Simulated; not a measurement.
# TiAl2O5 (Cmcm): the host for defect calculations, part 3 of 3

Aim: the runs on the perfect crystal TiAl2O5 (Cmcm) that a defect calculation needs first.

Plane-wave PAW DFT, LDA; single point of the host's primitive cell on a dense mesh (the session's first sound run).

So far: The starting structure; Primitive cell on a dense mesh; Self-consistent run; Defect free supercell relaxed from its symmetric sites.

## (5) Defect free supercell relaxed from displaced atoms

This step: plane-wave PAW DFT, LDA; relaxation of the defect-free supercell from random displacements, a test of the host's stability.

The input, pristine.rattled/input.yaml:

```yaml
crystal:
  lattice:
    - [-14.2956281446, 0.0, 0.0]
    - [3.5739070362, -9.2700145377, 0.0]
    - [0.0, 0.0, 9.5420263533]
  atoms:
    - { symbol: Ti, position: [0.0784101619, 0.3136406477, 0.25] }
    - { symbol: Ti, position: [0.1715898381, 0.1863593523, 0.75] }
    - { symbol: Al, position: [0.0898874458, 0.3595497834, 0.9435507099] }
    - { symbol: Al, position: [0.1601125542, 0.1404502166, 0.0564492901] }
    - { symbol: Al, position: [0.0898874458, 0.3595497834, 0.5564492901] }
    - { symbol: Al, position: [0.1601125542, 0.1404502166, 0.4435507099] }
    - { symbol: O, position: [0.0468407627, 0.1873630506, 0.0664479442] }
    - { symbol: O, position: [0.2031592373, 0.3126369494, 0.9335520558] }
    - { symbol: O, position: [0.2031592373, 0.3126369494, 0.5664479442] }
    - { symbol: O, position: [0.0468407627, 0.1873630506, 0.4335520558] }
    - { symbol: O, position: [0.1137552046, 0.4550208186, 0.1176761701] }
    - { symbol: O, position: [0.1362447954, 0.0449791814, 0.8823238299] }
    - { symbol: O, position: [0.1835720787, 0.234288315, 0.25] }
    - { symbol: O, position: [0.0664279213, 0.265711685, 0.75] }
    - { symbol: O, position: [0.1137552046, 0.4550208186, 0.3823238299] }
    - { symbol: O, position: [0.1362447954, 0.0449791814, 0.6176761701] }
    - { symbol: Ti, position: [0.0784101619, 0.8136406477, 0.25] }
    - { symbol: Ti, position: [0.1715898381, 0.6863593523, 0.75] }
    - { symbol: Al, position: [0.0898874458, 0.8595497834, 0.9435507099] }
    - { symbol: Al, position: [0.1601125542, 0.6404502166, 0.0564492901] }
    - { symbol: Al, position: [0.0898874458, 0.8595497834, 0.5564492901] }
    - { symbol: Al, position: [0.1601125542, 0.6404502166, 0.4435507099] }
    - { symbol: O, position: [0.0468407627, 0.6873630506, 0.0664479442] }
    - { symbol: O, position: [0.2031592373, 0.8126369494, 0.9335520558] }
    - { symbol: O, position: [0.2031592373, 0.8126369494, 0.5664479442] }
    - { symbol: O, position: [0.0468407627, 0.6873630506, 0.4335520558] }
    - { symbol: O, position: [0.1137552046, 0.9550208186, 0.1176761701] }
    - { symbol: O, position: [0.1362447954, 0.5449791814, 0.8823238299] }
    - { symbol: O, position: [0.1835720787, 0.734288315, 0.25] }
    - { symbol: O, position: [0.0664279213, 0.765711685, 0.75] }
[... 92 atom lines left out ...]
    - { symbol: O, position: [0.8637552046, 0.9550208186, 0.1176761701] }
    - { symbol: O, position: [0.8862447954, 0.5449791814, 0.8823238299] }
    - { symbol: O, position: [0.9335720787, 0.734288315, 0.25] }
    - { symbol: O, position: [0.8164279213, 0.765711685, 0.75] }
    - { symbol: O, position: [0.8637552046, 0.9550208186, 0.3823238299] }
    - { symbol: O, position: [0.8862447954, 0.5449791814, 0.6176761701] }
basis:
  ecutwfc: 420
  xc_grid: 2
hamiltonian:
  xc: lda
kpoints:
  mp_grid: { grid: [1, 1, 1] }
scf:
  occupations: { method: fermi_dirac, width: 0.01 }
  max_iter: 80
output:
  forces: true
relax:
  f_tol: 0.01
  max_steps: 120
  random_displacement: { amplitude: 0.08, seed: 57 }
checkpoint:
  write: "../pristine.rattled.run"
  compress: false
  write_wavefunctions: false
  write_every: 100000
```

On the command line:

```sh
$ dft run input.yaml --threads 4 --pin off --max-ram 7536MiB --backend cpu --events-out ev --progress --plain --runs-dir out
```

Numbers of over 12 decimals in the logs are rounded to 6 here.

The log of the run:

```text
[...]
Crystal: 128 atoms, lattice volume = 1264.516 Å³
Basis set: ecut = 420 eV, 24705 PW (Γ), exchange–correlation on 192×144×128 points (8 copies of the dense FFT grid, shifted against one another)
Bands: 512, of which v1, the nominal top of the filled ones, is band 384 counted from 1 (383 counted from 0)
Symmetry: 1 space group operations
k-points: 1
[...]
SCF iter   1: F=—  HF=-100231.647546 eV  |F-HF|=—  |Δ(HF+E_count)|=         —  Δρ=1.83e-2  dr2=3.90e0  ethr=1.77e-3  ⟨swp⟩=6.0  Hψ=2166  notcnv=0  defer=27
[...]
SCF iter   9: F=-100230.703636 eV  HF=-100230.703637 eV  |F-HF|=1.14e-6  |Δ(HF+E_count)|=   5.07e-7  Δρ=1.19e-5  dr2=2.17e-6  ethr=3.26e-10  ⟨swp⟩=4.0  Hψ=1312  notcnv=0
SCF 1 converged in 9 iterations: F = -100230.703636 eV  dr2 = 2.17e-6
[...]
relax step   1: F+E_penalty+E_count = -100230.70363597 eV  Δ(F+E_penalty+E_count) = +0.000e0 eV  max|allowed force component| = 3.949e0 eV/Å  Δτ_max = 0.0000 Å  (9 SCF iters, dr2 threshold 2.50e-6 eV, accepted)
[...]
relax step   2: F+E_penalty+E_count = -100235.78256842 eV  Δ(F+E_penalty+E_count) = -5.079e0 eV  max|allowed force component| = 2.110e0 eV/Å  Δτ_max = 0.0811 Å  (7 SCF iters, dr2 threshold 1.00e-4 eV, accepted)
relax step   3: F+E_penalty+E_count = -100238.60479301 eV  Δ(F+E_penalty+E_count) = -2.822e0 eV  max|allowed force component| = 8.127e-2 eV/Å  Δτ_max = 0.0834 Å  (7 SCF iters, dr2 threshold 1.00e-4 eV, accepted)
relax step   4: F+E_penalty+E_count = -100238.61522587 eV  Δ(F+E_penalty+E_count) = -1.043e-2 eV  max|allowed force component| = 6.208e-3 eV/Å  Δτ_max = 0.0133 Å  (7 SCF iters, dr2 threshold 4.13e-7 eV, accepted)
iter 1 solved again at ethr=4.41e-11 eV; its pass at ethr=3.10e-3 eV (dr2=3.39e-7 eV) is discarded
[...]
SCF iter   3: F=-100238.615226 eV  HF=-100238.615226 eV  |F-HF|=5.18e-9  |Δ(HF+E_count)|=   2.98e-9  Δρ=1.51e-6  dr2=4.23e-8  ethr=1.30e-11  ⟨swp⟩=3.0  Hψ=1279  notcnv=0
SCF 5 converged in 3 iterations: F = -100238.615226 eV  dr2 = 4.23e-8
relax step   5: F+E_penalty+E_count = -100238.61522602 eV  Δ(F+E_penalty+E_count) = -1.541e-7 eV  max|allowed force component| = 6.236e-3 eV/Å  Δτ_max = 0.0000 Å  (3 SCF iters, accepted)
SCF converged after 3 iterations
Free energy (F): -100238.615226 eV
[...]
Internal energy: -100238.615226 eV  (E = F + TS)
E sigma→0 (E₀):  -100238.615226 eV
Fermi energy:    8.457698 eV
[...]
--- Forces (eV/Å), atoms counted from 1 ---
  atom   1  Ti     0.00316159     0.00196971     0.00038540
  atom   2  Ti     0.00028362     0.00086580    -0.00104052
  atom   3  Al     0.00213950    -0.00000894    -0.00211981
  atom   4  Al     0.00116715     0.00094992    -0.00036843
  atom   5  Al     0.00171483     0.00224689     0.00018992
  atom   6  Al     0.00359439     0.00163183    -0.00124802
  atom   7  O      0.00115773    -0.00021217    -0.00196367
  atom   8  O     -0.00161055     0.00164878    -0.00110470
  atom   9  O     -0.00070680     0.00038590    -0.00054945
  atom  10  O      0.00085892     0.00120526    -0.00079988
  atom  11  O     -0.00155654     0.00031940    -0.00228266
  atom  12  O     -0.00174480     0.00005157     0.00008648
  atom  13  O     -0.00294573     0.00161213    -0.00225531
  atom  14  O     -0.00323212     0.00060547    -0.00070739
  atom  15  O     -0.00117826    -0.00004241     0.00160692
  atom  16  O      0.00064270    -0.00167780     0.00053470
  atom  17  Ti     0.00050544    -0.00094629    -0.00021684
  atom  18  Ti     0.00573836    -0.00044693    -0.00209192
  atom  19  Al     0.00143301     0.00028578    -0.00053708
  atom  20  Al     0.00299153     0.00365861     0.00048356
  atom  21  Al     0.00102485     0.00063327    -0.00003519
  atom  22  Al     0.00284164    -0.00165987    -0.00055575
  atom  23  O     -0.00122450     0.00141479    -0.00027586
  atom  24  O     -0.00201713    -0.00103070    -0.00071750
  atom  25  O     -0.00165862     0.00014540     0.00177333
  atom  26  O     -0.00120835     0.00000656    -0.00096447
  atom  27  O     -0.00180460    -0.00138003     0.00131650
  atom  28  O     -0.00171924     0.00143742     0.00039028
  atom  29  O     -0.00353747     0.00035666     0.00090020
  atom  30  O     -0.00254362    -0.00008380     0.00094380
  atom  31  O      0.00107247     0.00113447     0.00085601
  atom  32  O     -0.00090469     0.00050029    -0.00029496
  atom  33  Ti     0.00259254    -0.00201550     0.00176560
  atom  34  Ti    -0.00156291     0.00129476    -0.00047288
  atom  35  Al    -0.00012232    -0.00058884    -0.00124428
  atom  36  Al    -0.00003184     0.00275282     0.00029057
  atom  37  Al    -0.00037368    -0.00144527     0.00242504
  atom  38  Al     0.00101032     0.00016002    -0.00081409
  atom  39  O      0.00024770    -0.00044055     0.00067322
  atom  40  O     -0.00068985    -0.00204966    -0.00099771
[...]
atom 117  Al    -0.00075451    -0.00003942    -0.00189044
  atom 118  Al     0.00074941     0.00039409     0.00357189
  atom 119  O     -0.00041682     0.00020652     0.00084152
  atom 120  O     -0.00245172     0.00118377    -0.00013109
  atom 121  O      0.00011362     0.00158279     0.00047725
  atom 122  O     -0.00003706     0.00055068     0.00145175
  atom 123  O      0.00079793     0.00121021    -0.00181168
  atom 124  O     -0.00169247     0.00059766     0.00278635
  atom 125  O      0.00031788    -0.00049446     0.00007066
  atom 126  O      0.00018906    -0.00011337     0.00108884
  atom 127  O     -0.00073156    -0.00003374    -0.00005003
  atom 128  O     -0.00162742     0.00143040    -0.00060991
  max |Σ_I F_I| component: 3.74e-5 eV/Å
--- Relaxed structure (5 steps of the walk, 5 accepted, 0 SCFs on fresh bases) ---
  F+E_penalty+E_count = -100238.61522602 eV   max|allowed force component| = 6.236e-3 eV/Å
  atoms:
    - { symbol: Ti, position: [0.078802, 0.314201, 0.250358] }
    - { symbol: Ti, position: [0.171708, 0.186651, 0.750348] }
    - { symbol: Al, position: [0.090092, 0.359869, 0.943915] }
    - { symbol: Al, position: [0.160395, 0.140978, 0.056824] }
    - { symbol: Al, position: [0.090100, 0.359852, 0.556823] }
    - { symbol: Al, position: [0.160439, 0.140992, 0.443878] }
    - { symbol: O, position: [0.047125, 0.187851, 0.066811] }
    - { symbol: O, position: [0.203375, 0.313017, 0.933937] }
    - { symbol: O, position: [0.203404, 0.312997, 0.566777] }
    - { symbol: O, position: [0.047144, 0.187850, 0.433941] }
    - { symbol: O, position: [0.113894, 0.455459, 0.117991] }
    - { symbol: O, position: [0.136546, 0.045415, 0.882722] }
    - { symbol: O, position: [0.183846, 0.234626, 0.250369] }
    - { symbol: O, position: [0.066659, 0.266260, 0.750333] }
    - { symbol: O, position: [0.113911, 0.455434, 0.382736] }
    - { symbol: O, position: [0.136634, 0.045404, 0.617955] }
    - { symbol: Ti, position: [0.078781, 0.814171, 0.250333] }
    - { symbol: Ti, position: [0.171766, 0.686644, 0.750357] }
    - { symbol: Al, position: [0.090097, 0.859851, 0.943862] }
    - { symbol: Al, position: [0.160426, 0.641031, 0.056819] }
    - { symbol: Al, position: [0.090129, 0.859850, 0.556786] }
    - { symbol: Al, position: [0.160427, 0.640976, 0.443880] }
    - { symbol: O, position: [0.047114, 0.687841, 0.066760] }
    - { symbol: O, position: [0.203395, 0.813018, 0.933915] }
    - { symbol: O, position: [0.203413, 0.812978, 0.566730] }
    - { symbol: O, position: [0.047129, 0.687819, 0.433890] }
    - { symbol: O, position: [0.113868, 0.955411, 0.117938] }
    - { symbol: O, position: [0.136564, 0.545421, 0.882742] }
    - { symbol: O, position: [0.183844, 0.734607, 0.250299] }
    - { symbol: O, position: [0.066702, 0.766240, 0.750299] }
    - { symbol: O, position: [0.113962, 0.955438, 0.382698] }
    - { symbol: O, position: [0.136606, 0.545405, 0.617971] }
    - { symbol: Ti, position: [0.328800, 0.314133, 0.250309] }
    - { symbol: Ti, position: [0.421702, 0.186618, 0.750354] }
    - { symbol: Al, position: [0.340076, 0.359806, 0.943879] }
    - { symbol: Al, position: [0.410415, 0.140964, 0.056821] }
    - { symbol: Al, position: [0.340096, 0.359815, 0.556771] }
    - { symbol: Al, position: [0.410417, 0.140932, 0.443880] }
    - { symbol: O, position: [0.297096, 0.187779, 0.066774] }
    - { symbol: O, position: [0.453364, 0.312939, 0.933950] }
    - { symbol: O, position: [0.453369, 0.312950, 0.566802] }
    - { symbol: O, position: [0.297137, 0.187805, 0.433856] }
    - { symbol: O, position: [0.363903, 0.455399, 0.117956] }
    - { symbol: O, position: [0.386624, 0.045376, 0.882733] }
    - { symbol: O, position: [0.433864, 0.234574, 0.250302] }
    - { symbol: O, position: [0.316652, 0.266195, 0.750391] }
    - { symbol: O, position: [0.363931, 0.455386, 0.382690] }
    - { symbol: O, position: [0.386554, 0.045365, 0.617963] }
    - { symbol: Ti, position: [0.328800, 0.814140, 0.250325] }
    - { symbol: Ti, position: [0.421764, 0.686605, 0.750341] }
    - { symbol: Al, position: [0.340119, 0.859820, 0.943850] }
    - { symbol: Al, position: [0.410414, 0.640950, 0.056780] }
    - { symbol: Al, position: [0.340121, 0.859814, 0.556808] }
    - { symbol: Al, position: [0.410402, 0.640918, 0.443861] }
    - { symbol: O, position: [0.297123, 0.687814, 0.066724] }
    - { symbol: O, position: [0.453417, 0.812956, 0.933879] }
    - { symbol: O, position: [0.453391, 0.812930, 0.566788] }
    - { symbol: O, position: [0.297132, 0.687807, 0.433873] }
    - { symbol: O, position: [0.363909, 0.955398, 0.117974] }
    - { symbol: O, position: [0.386571, 0.545352, 0.882699] }
    - { symbol: O, position: [0.433839, 0.734523, 0.250274] }
    - { symbol: O, position: [0.316688, 0.766211, 0.750374] }
    - { symbol: O, position: [0.363989, 0.955387, 0.382718] }
    - { symbol: O, position: [0.386565, 0.545359, 0.617951] }
    - { symbol: Ti, position: [0.578802, 0.314129, 0.250336] }
    - { symbol: Ti, position: [0.671707, 0.186618, 0.750303] }
    - { symbol: Al, position: [0.590072, 0.359786, 0.943847] }
    - { symbol: Al, position: [0.660399, 0.140922, 0.056789] }
    - { symbol: Al, position: [0.590073, 0.359800, 0.556791] }
    - { symbol: Al, position: [0.660397, 0.140904, 0.443828] }
[...]
- { symbol: Ti, position: [0.578772, 0.814093, 0.250280] }
    - { symbol: Ti, position: [0.671765, 0.686594, 0.750307] }
    - { symbol: Al, position: [0.590125, 0.859797, 0.943815] }
    - { symbol: Al, position: [0.660425, 0.640913, 0.056760] }
    - { symbol: Al, position: [0.590089, 0.859798, 0.556760] }
    - { symbol: Al, position: [0.660418, 0.640944, 0.443840] }
[...]
- { symbol: Ti, position: [0.828782, 0.314105, 0.250333] }
    - { symbol: Ti, position: [0.921716, 0.186643, 0.750321] }
    - { symbol: Al, position: [0.840071, 0.359811, 0.943860] }
    - { symbol: Al, position: [0.910423, 0.140964, 0.056797] }
    - { symbol: Al, position: [0.840067, 0.359819, 0.556789] }
    - { symbol: Al, position: [0.910429, 0.140977, 0.443850] }
[...]
- { symbol: O, position: [0.863884, 0.455384, 0.382685] }
    - { symbol: O, position: [0.886607, 0.045394, 0.617929] }
    - { symbol: Ti, position: [0.828783, 0.814155, 0.250311] }
    - { symbol: Ti, position: [0.921780, 0.686635, 0.750286] }
    - { symbol: Al, position: [0.840119, 0.859820, 0.943822] }
    - { symbol: Al, position: [0.910406, 0.640917, 0.056779] }
    - { symbol: Al, position: [0.840111, 0.859827, 0.556795] }
    - { symbol: Al, position: [0.910416, 0.640964, 0.443792] }
    - { symbol: O, position: [0.797130, 0.687799, 0.066726] }
    - { symbol: O, position: [0.953392, 0.812979, 0.933849] }
    - { symbol: O, position: [0.953422, 0.813016, 0.566730] }
    - { symbol: O, position: [0.797126, 0.687806, 0.433874] }
    - { symbol: O, position: [0.863954, 0.955404, 0.117937] }
    - { symbol: O, position: [0.886580, 0.545374, 0.882672] }
    - { symbol: O, position: [0.933837, 0.734547, 0.250334] }
    - { symbol: O, position: [0.816694, 0.766194, 0.750263] }
    - { symbol: O, position: [0.863919, 0.955400, 0.382699] }
    - { symbol: O, position: [0.886576, 0.545401, 0.617903] }
```

It took 39 s on 4 threads of Intel Xeon Platinum 8488C (Sapphire Rapids), shared host; peak memory 2 GiB; 2.4 min of CPU time.

Step by step:

| step | energy less that of the first step (eV) | largest force component (eV/Å) |
| --- | --- | --- |
| 1 | 0.0000 | 3.9490 |
| 2 | -5.0789 | 2.1105 |
| 3 | -7.9012 | 0.0813 |
| 4 | -7.9116 | 0.0062 |
| 5 | -7.9116 | 0.0062 |

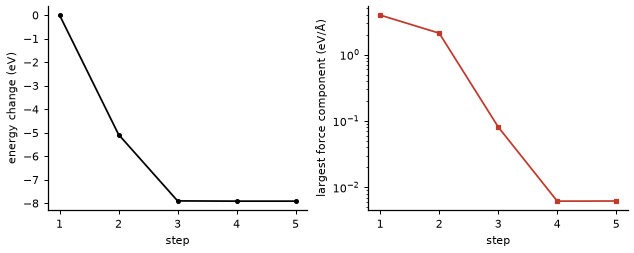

Energy and largest force along the relaxation.

The relaxation ends 62 meV an atom lower than the displaced start, with a largest force component of 0.0062 eV/Å.

## (6) Summary of results

```
supercell relaxed in its symmetry less the displaced and relaxed one : 0.000 eV
energy an atom at the zone centre alone less that on the dense mesh  : 0.001 eV
```

What this shows: Step 5: The energy fell by 7.912 eV from the randomly displaced start; the atoms end within 0.005 Å of the sites as typed, once the mean shift is taken out. The displaced cell ends within 0.01 eV of the symmetric one relaxed in its symmetry, so no lower structure shows in this supercell. All at zero temperature.

[Logs are printed without paths, hosts, clocks, repeated set-up lines and the standing remarks that a program may print on its own settings, such as how far it seeks lower states.]

[Hosts, paths, dates, database ids (printed as entryN), source tags and the programs' standing remarks are cut or masked in the printed files.]

[Runs of the host that timed out are not shown.]

[For some hosts the program warned that the k-mesh of the response run may be too coarse for force constants and the static dielectric constant; such warnings are not always shown.]
